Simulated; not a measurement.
# W: symmetry broken, then relaxed

The task, for W: disturb the structure and relax it again.

Method: DFT PBEsol, scalar-relativistic, plane waves, PAW.

3 further runs of the same task are left out: 3 set aside as unsound or not needed.

### 1 The system as given

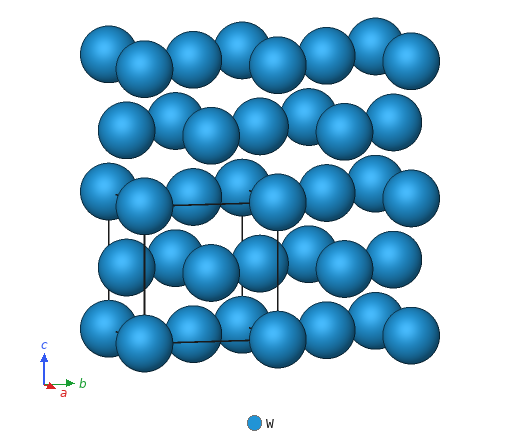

Start, viewed slightly off an axis; tungsten blue. 1×2×2 cells are drawn. Atoms on the faces are drawn again on the opposite ones. The cell drawn here is the conventional one.

As a file:

```cif
data_structure
_symmetry_space_group_name_H-M 'P 1'
_symmetry_Int_Tables_number 1
_cell_length_a 2.8270
_cell_length_b 2.8270
_cell_length_c 3.9980
_cell_angle_alpha 90.000
_cell_angle_beta 90.000
_cell_angle_gamma 90.000
_cell_volume 31.95
loop_
_atom_site_label
_atom_site_type_symbol
_atom_site_fract_x
_atom_site_fract_y
_atom_site_fract_z
_atom_site_occupancy
W1 W 0.50000 0.50000 0.50000 1
W2 W 0.00000 0.00000 0.00000 1
```

It is built from the cell relaxed beforehand with the same method (15.98 Å³/atom).

### 2 The reference cell

The cell is repeated 2 times, 2 atoms in all. The reference gives a free energy of -20512.1567 eV, pressure -0.30 GPa, largest force 0.000 eV/Å and gap on the mesh none (metal). It was computed beforehand with the settings of the runs below.

### 3 Breaking the symmetry

All atoms moved at random, sigma 0.02 Å a component. Displacements in the unstrained cell, with the mean shift removed:

| atom | ux (Å) | uy (Å) | uz (Å) |
| --- | --- | --- | --- |
| W1 | -0.002 | -0.020 | 0.009 |
| W2 | 0.002 | 0.020 | -0.009 |

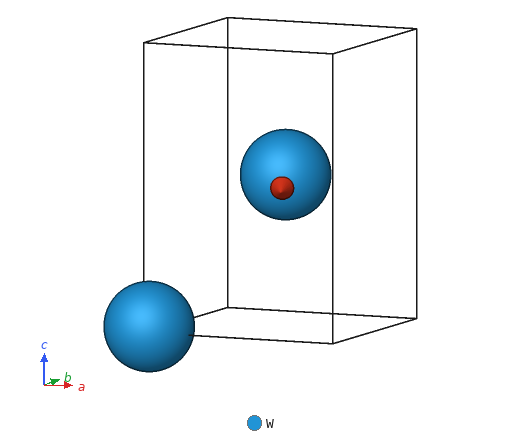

The displacements as arrows, enlarged. Each atom of the cell is drawn once.

### 4 The disturbed cell, one point

Input file input.yaml:

```yaml
crystal:
  lattice:
    - [0.0, -1.9989957667, -1.9989957667]
    - [0.0, 1.9989957667, -1.9989957667]
    - [3.9979915334, 0.0, 0.0]
  atoms:
    - { symbol: W, position: [0.5026882573, 0.4928303756, 0.4994824241] }
    - { symbol: W, position: [-0.0026882573, 0.0071696244, 0.0005175759] }
basis:
  ecutwfc: 420
kpoints:
  mp_grid: { grid: [12, 12, 8] }
hamiltonian:
  xc: pbesol
scf:
  occupations: { method: gaussian, width: 0.15 }
output:
  forces: true
  stress: true
  eigenvalues: true
```

The run is started by

```bash
$ dft run input.yaml --threads 1 --pin off --max-ram 2560MiB --backend cpu --events-out ev --progress --plain --runs-dir out
```

The program printed (excerpt; [...] marks lines left out):

```text
Warning: RAYON_NUM_THREADS=1 ignored (pool sized by the plan → 1); use --threads N
[...]
Pseudopotentials: kind: paw
Pseudopotential: W, paw, valence charge 14, recommended cutoff 420 eV (normal), W.paw
Functional definition: PBEsol
[...]
Crystal: 2 atoms, lattice volume = 31.952 Å³
Basis set: ecut = 420 eV, 633 PW (Γ), exchange–correlation on 40×40×54 points (8 copies of the dense FFT grid, shifted against one another)
Bands: 18, of which v1, the nominal top of the filled ones, is band 14 counted from 1 (13 counted from 0)
Symmetry: 2 space group operations
Space group: P-1 (ITA 2), of the structure as read, at distance tolerance 3.2e-5 Å
k-points: 580 of 1152
[...]
SCF iter   1: F=—  HF=-20512.153496 eV  |F-HF|=—  |Δ(HF+E_count)|=         —  Δρ=3.76e-3  dr2=3.21e-3  ethr=1.77e-3  ⟨swp⟩=4.9  Hψ=43702  notcnv=0
[...]
SCF iter   6: F=-20512.153213 eV  HF=-20512.153213 eV  |F-HF|=1.08e-8  |Δ(HF+E_count)|=   3.22e-9  Δρ=3.62e-6  dr2=1.27e-8  ethr=6.48e-11  ⟨swp⟩=2.0  Hψ=37144  notcnv=0
[...]
SCF converged after 6 iterations
Free energy (F): -20512.153213 eV
[...]
E sigma→0 (E₀):  -20512.138801 eV
Entropy (-TS):   -0.028824 eV (-14.412 meV/atom)
Fermi energy:    21.790643 eV
[...]
--- Forces (eV/Å), atoms counted from 1 ---
  atom   1  W      0.06757417     0.14251563    -0.06438884
  atom   2  W     -0.06757417    -0.14251563     0.06438884
[...]
--- Stress (GPa, compression-positive) ---
       -0.019083      -0.045210       0.020067
       -0.045210      -0.386762       0.209251
        0.020067       0.209251      -0.149081
  P = ⅓ Tr σ = -0.1850 GPa (-1.850 kbar)
--- Band table (eV; the first three rows and the last of 580) ---
  k-point 0: bands = ["-51.7225", "-51.5606", "-16.5314", "-15.8036", "-15.8021", "-15.3479", "-15.3462", "-15.3436", "12.6456", "16.0930", "17.0948", "21.1718", "21.1762", "21.1887", "24.4149", "24.4281", "25.0184", "26.9741"]
[...]
```

It took 12 s on 1 thread of Arm Neoverse V2, shared host; peak memory 0.51 GiB.

(Continued in part 2 of 2.)
